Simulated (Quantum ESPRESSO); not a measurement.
# Collinear magnetic orders of EuMg2Sb2 with Quantum ESPRESSO

Aim: find out which collinear order of EuMg2Sb2 costs least.

Program: Quantum ESPRESSO 7.5. Level of theory: PBE with U = 6 eV on Eu f (atomic projectors); plane waves with SSSP 1.3 efficiency PBE potentials, no spin-orbit coupling. Results are calculated unless marked as measured.

### Step 1. Set-up

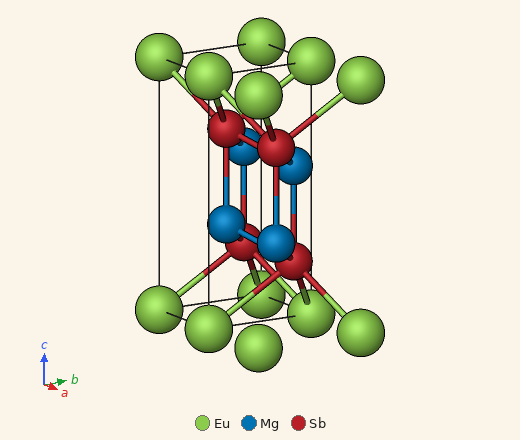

The cell as given, slightly off an axis (europium green, magnesium blue, antimony red). 2×1×1 cells are drawn. Bonds to atoms that aren't drawn are left out. Some periodic images of atoms are drawn too.

The cell comes from the Crystallography Open Database.

### Step 2. Run 1 (ferro +)

The signs are those of the starting moments on the seeded atoms, the atoms that are given a moment.

Contents of pw.in:

```
&CONTROL
  calculation = 'scf'
  prefix = 'pwscf'
  outdir = './tmp'
  pseudo_dir = './pseudo'
  disk_io = 'nowf'
/
&SYSTEM
  ibrav = 0
  celldm(1) = 8
  nat = 5
  ntyp = 3
  ecutwfc = 50
  ecutrho = 400
  nbnd = 39
  occupations = 'smearing'
  smearing = 'fd'
  degauss = 0.00367493
  nspin = 2
  starting_magnetization(1) = 0.4118
  starting_magnetization(2) = 0
  starting_magnetization(3) = 0
/
&ELECTRONS
  conv_thr = 1d-08
  electron_maxstep = 150
  mixing_beta = 0.3
/
ATOMIC_SPECIES
Eu    151.9640 Eu.paw.z_17.atompaw.wentzcovitch.v1.2.upf
Mg     24.3050 Mg.pbe-n-kjpaw_psl.0.3.0.UPF
Sb    121.7600 sb_pbe_v1.4.uspp.F.UPF
CELL_PARAMETERS alat
   1.1090330193897    0.0000000000000    0.0000000000000
  -0.5545165096949    0.9604507684349    0.0000000000000
   0.0000000000000    0.0000000000000    1.8245305733262
ATOMIC_POSITIONS crystal
Eu      0.0000000000    0.0000000000    0.0000000000
Mg      0.3333333333    0.6666666667    0.6308000000
Mg      0.6666666667    0.3333333333    0.3692000000
Sb      0.6666666667    0.3333333333    0.7471000000
Sb      0.3333333333    0.6666666667    0.2529000000
K_POINTS automatic
8 8 4 0 0 0
HUBBARD {atomic}
U Eu-4f 6.0000
```

Launch:

```console
$ OMP_NUM_THREADS=1 mpirun -n 4 pw.x -nk 4 -in pw.in > pw.out
```

The log of the run:

```text
Program PWSCF v.7.5 starts

     file Eu.paw.z_17.atompaw.wentzcovitch.v1.2.upf: wavefunction(s)  6S 0P 5D 0D 4F 0F renormalized
     file Mg.pbe-n-kjpaw_psl.0.3.0.UPF: wavefunction(s)  3S renormalized
     Message from routine setup:
     using ibrav=0 with symmetry is DISCOURAGED, use correct ibrav instead

     K-points division:     npool     =       4
     Subspace diagonalization in iterative solution of the eigenvalue problem:

     G-vector sticks info
     --------------------
     sticks:   dense  smooth     PW     G-vecs:    dense   smooth      PW
     Sum        2173    1069    313               134361    47573    7343

     Using Slab Decomposition

     bravais-lattice index     =            0
     lattice parameter (alat)  =       8.0000  a.u.
     unit-cell volume          =     995.0403 (a.u.)^3
     number of atoms/cell      =            5
     number of atomic types    =            3
     number of electrons       =        51.00
     number of Kohn-Sham states=           39
     kinetic-energy cutoff     =      50.0000  Ry
     charge density cutoff     =     400.0000  Ry
     scf convergence threshold =      1.0E-08
     mixing beta               =       0.3000
     number of iterations used =            8  plain     mixing
     Exchange-correlation=  SLA  PW   PBX  PBC
                           (   1   4   3   4   0   0   0)
     Hubbard projectors: atomic
     Hubbard parameters of DFT+U (Dudarev formulation) in eV:
     U(Eu-4f) =  6.0000

     Internal variables: lda_plus_u =T, lda_plus_u_kind = 0

     Internal variables: orbital_resolved =F, hub_pot_fix =F, apply_U = F

     celldm(1)=   8.000000  celldm(2)=   0.000000  celldm(3)=   0.000000
     celldm(4)=   0.000000  celldm(5)=   0.000000  celldm(6)=   0.000000

     crystal axes: (cart. coord. in units of alat)
               a(1) = (   1.109033   0.000000   0.000000 )
               a(2) = (  -0.554517   0.960451   0.000000 )
               a(3) = (   0.000000   0.000000   1.824531 )

     reciprocal axes: (cart. coord. in units 2 pi/alat)
               b(1) = (  0.901686  0.520589 -0.000000 )
               b(2) = (  0.000000  1.041178  0.000000 )
               b(3) = (  0.000000 -0.000000  0.548086 )

     PseudoPot. # 1 for Eu read from file:
     Eu.paw.z_17.atompaw.wentzcovitch.v1.2.upf
     Pseudo is Projector augmented-wave + core cor, Zval = 17.0
     Generated using ATOMPAW code
     Shape of augmentation charge: BESSEL
     Using radial grid of 1109 points,  8 beta functions with:
                l(1) =   0
                l(2) =   0
                l(3) =   1
                l(4) =   1
                l(5) =   2
                l(6) =   2
                l(7) =   3
                l(8) =   3
     Q(r) pseudized with 0 coefficients

     PseudoPot. # 2 for Mg read from file:
     Mg.pbe-n-kjpaw_psl.0.3.0.UPF
     Pseudo is Projector augmented-wave + core cor, Zval =  2.0
     Generated using "atomic" code by A. Dal Corso  v.5.0.99 svn rev. 10869
     Shape of augmentation charge: PSQ
     Using radial grid of 1129 points,  4 beta functions with:
                l(1) =   0
                l(2) =   0
                l(3) =   1
                l(4) =   1
     Q(r) pseudized with 0 coefficients

     PseudoPot. # 3 for Sb read from file:
     sb_pbe_v1.4.uspp.F.UPF
     Pseudo is Ultrasoft + core correction, Zval = 15.0
     Generated by new atomic code, or converted to UPF format
     Using radial grid of  891 points,  6 beta functions with:
                l(1) =   0
                l(2) =   0
                l(3) =   1
                l(4) =   1
                l(5) =   2
                l(6) =   2
     Q(r) pseudized with  8 coefficients,  rinner =    1.350   1.350   1.350
                                                       1.350   1.350

     atomic species   valence    mass     pseudopotential
     Eu               17.00   151.96400     Eu( 1.00)
     Mg                2.00    24.30500     Mg( 1.00)
     Sb               15.00   121.76000     Sb( 1.00)

     Starting magnetic structure
     atomic species   magnetization
     Eu              0.412
     Mg              0.000
     Sb              0.000

     12 Sym. Ops., with inversion, found

   Cartesian axes

     site n.     atom                  positions (alat units)
         1        Eu     tau(   1) = (   0.0000000   0.0000000   0.0000000  )
         2        Mg     tau(   2) = (  -0.0000000   0.6403005   1.1509139  )
         3        Mg     tau(   3) = (   0.5545165   0.3201503   0.6736167  )
         4        Sb     tau(   4) = (   0.5545165   0.3201503   1.3631068  )
         5        Sb     tau(   5) = (  -0.0000000   0.6403005   0.4614238  )

     number of k points=    35  Fermi-Dirac smearing, width (Ry)=  0.0037
                       cart. coord. in units 2pi/alat
        k(    1) = (   0.0000000   0.0000000   0.0000000), wk =   0.0039062
        k(    2) = (   0.0000000   0.0000000   0.1370215), wk =   0.0078125
        k(    3) = (   0.0000000   0.0000000  -0.2740431), wk =   0.0039062
        k(    4) = (   0.0000000   0.1301472   0.0000000), wk =   0.0234375
        k(    5) = (   0.0000000   0.1301472   0.1370215), wk =   0.0234375
        [... 30 further k-points ...]

     Dense  grid:   134361 G-vectors     FFT dimensions: (  60,  60,  96)

     Smooth grid:    47573 G-vectors     FFT dimensions: (  40,  40,  72)

     Generating pointlists ...
     new r_m :   0.3256 (alat units)  2.6045 (a.u.) for type    1
     new r_m :   0.2782 (alat units)  2.2260 (a.u.) for type    2
     new r_m :   0.2782 (alat units)  2.2260 (a.u.) for type    3

     Initial potential from superposition of free atoms

     starting charge      48.9934, renormalised to      51.0000

     STARTING HUBBARD OCCUPATIONS:

     =================== HUBBARD OCCUPATIONS ===================
     ------------------------ ATOM    1 ------------------------
     Tr[ns(  1)] (up, down, total) =   6.00000  0.00000  6.00000
     Atomic magnetic moment for atom   1 =   6.00000
     [... lines left out ...]
     Number of occupied Hubbard levels =    6.0000

     Atomic wfc used for Hubbard projectors are NOT orthogonalized

     Starting wfcs are   58 randomized atomic wfcs
     Checking if some PAW data can be deallocated...

     Self-consistent Calculation

     iteration #  1     ecut=    50.00 Ry     beta= 0.30
     Davidson diagonalization with overlap
     ethr =  1.00E-02,  avg # of iterations =  5.3

     =================== HUBBARD OCCUPATIONS ===================
     ------------------------ ATOM    1 ------------------------
     Tr[ns(  1)] (up, down, total) =   6.51651  0.00696  6.52347
     Atomic magnetic moment for atom   1 =   6.50955
     [... lines left out ...]
     Number of occupied Hubbard levels =    6.5235

     total energy              =   -1079.55910718 Ry
     estimated scf accuracy    <       1.57197413 Ry

     total magnetization       =     6.80 Bohr mag/cell
     absolute magnetization    =     7.04 Bohr mag/cell

     iteration #  2     ecut=    50.00 Ry     beta= 0.30
     Davidson diagonalization with overlap
     ethr =  3.08E-03,  avg # of iterations =  2.8

     total energy              =   -1079.83775463 Ry
     estimated scf accuracy    <       0.47477382 Ry

     total magnetization       =     7.00 Bohr mag/cell
     absolute magnetization    =     7.60 Bohr mag/cell

     iteration #  3     ecut=    50.00 Ry     beta= 0.30
     Davidson diagonalization with overlap
     ethr =  9.31E-04,  avg # of iterations =  2.9

     total energy              =   -1079.90293585 Ry
     estimated scf accuracy    <       0.11215402 Ry

     total magnetization       =     7.00 Bohr mag/cell
     absolute magnetization    =     7.40 Bohr mag/cell

     [... further iterations left out ...]

     iteration #  9     ecut=    50.00 Ry     beta= 0.30
     Davidson diagonalization with overlap
     ethr =  5.17E-08,  avg # of iterations =  6.9

     total energy              =   -1079.93103302 Ry
     estimated scf accuracy    <       0.00000716 Ry

     total magnetization       =     7.00 Bohr mag/cell
     absolute magnetization    =     7.22 Bohr mag/cell

     iteration # 10     ecut=    50.00 Ry     beta= 0.30
     Davidson diagonalization with overlap
     ethr =  1.40E-08,  avg # of iterations =  2.8

     total energy              =   -1079.93103647 Ry
     estimated scf accuracy    <       0.00000088 Ry

     total magnetization       =     7.00 Bohr mag/cell
     absolute magnetization    =     7.21 Bohr mag/cell

     iteration # 11     ecut=    50.00 Ry     beta= 0.30
     Davidson diagonalization with overlap
     ethr =  1.72E-09,  avg # of iterations =  3.6

     total energy              =   -1079.93103711 Ry
     estimated scf accuracy    <       0.00000003 Ry

     total magnetization       =     7.00 Bohr mag/cell
     absolute magnetization    =     7.21 Bohr mag/cell

     iteration # 12     ecut=    50.00 Ry     beta= 0.30
     Davidson diagonalization with overlap
     ethr =  5.75E-11,  avg # of iterations =  7.1

     Magnetic moment per site  (integrated on atomic sphere of radius R)
     atom   1 (R=0.326)  charge= 15.1711  magn=  6.9400
     atom   2 (R=0.278)  charge=  0.7392  magn= -0.0077
     atom   3 (R=0.278)  charge=  0.7392  magn= -0.0077
     atom   4 (R=0.278)  charge= 12.7316  magn= -0.0240
     atom   5 (R=0.278)  charge= 12.7316  magn= -0.0240

     End of self-consistent calculation

     =================== HUBBARD OCCUPATIONS ===================
     ------------------------ ATOM    1 ------------------------
     Tr[ns(  1)] (up, down, total) =   6.94611  0.00847  6.95458
     Atomic magnetic moment for atom   1 =   6.93764
     [... lines left out ...]
     Number of occupied Hubbard levels =    6.9546

     [... lines left out ...]
     the Fermi energy is     7.6791 ev

!    total energy              =   -1079.93103725 Ry
     estimated scf accuracy    <          5.5E-09 Ry
     smearing contrib. (-TS)   =      -0.00000683 Ry
     internal energy E=F+TS    =   -1079.93103042 Ry

     The total energy is F=E-TS. E is the sum of the following terms:
     one-electron contribution =    -341.63721629 Ry
     hartree contribution      =     198.44947349 Ry
     xc contribution           =    -112.89125075 Ry
     ewald contribution        =    -304.60272093 Ry
     Hubbard energy            =       0.01365280 Ry
     one-center paw contrib.   =    -519.26296875 Ry

     total magnetization       =     7.00 Bohr mag/cell
     absolute magnetization    =     7.21 Bohr mag/cell

     convergence has been achieved in  12 iterations

=------------------------------------------------------------------------------=
   JOB DONE.
=------------------------------------------------------------------------------=
```

Elapsed: 2.5 min, on 4 MPI ranks of Arm Neoverse V1, shared host; peak memory 2 GiB.

Spin moment in the atom's sphere by atom:

| atom | spin moment in the atom's sphere (μB) |
| --- | --- |
| Eu1 | 6.94 |
| Mg2 | -0.01 |
| Mg3 | -0.01 |
| Sb4 | -0.02 |
| Sb5 | -0.02 |

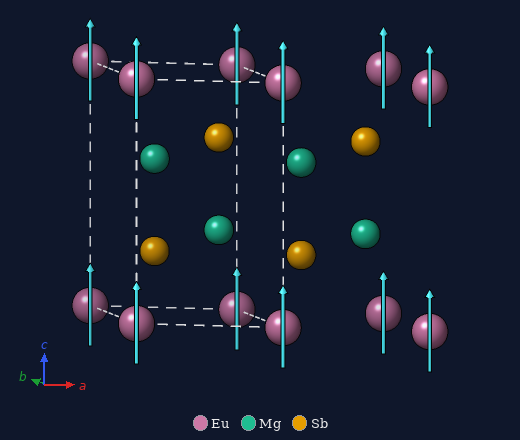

Spin moment in the atom's sphere as arrows, the longest 6.94 μB. Up and down stand for the sign. Arrows give size and sign along the axis of quantisation, drawn up and down the page. 2×1×1 cells are drawn. Some periodic images of atoms are drawn too.

Numbers from this step:

```
smearing term TS       : 9.29e-5 eV
magnetization          : 7 μB
absolute magnetization : 7.212 μB
final state            : ferromagnetic
```

[end of part 1 of 2]

[Logs and program files are shortened in this print: banners, set-up blocks, solver, clock and traceback lines can be left out without a mark of their own.]

[Logs are printed without paths, hosts, clocks, repeated set-up lines and the standing remarks that a program may print on its own settings, such as how far it seeks lower states.]

[Hosts, paths, dates, database ids (printed as entryN), source tags and the programs' standing remarks are cut or masked in the printed files.]

[Where a cell is said to come from a database of computed structures, the database is the Materials Project.]
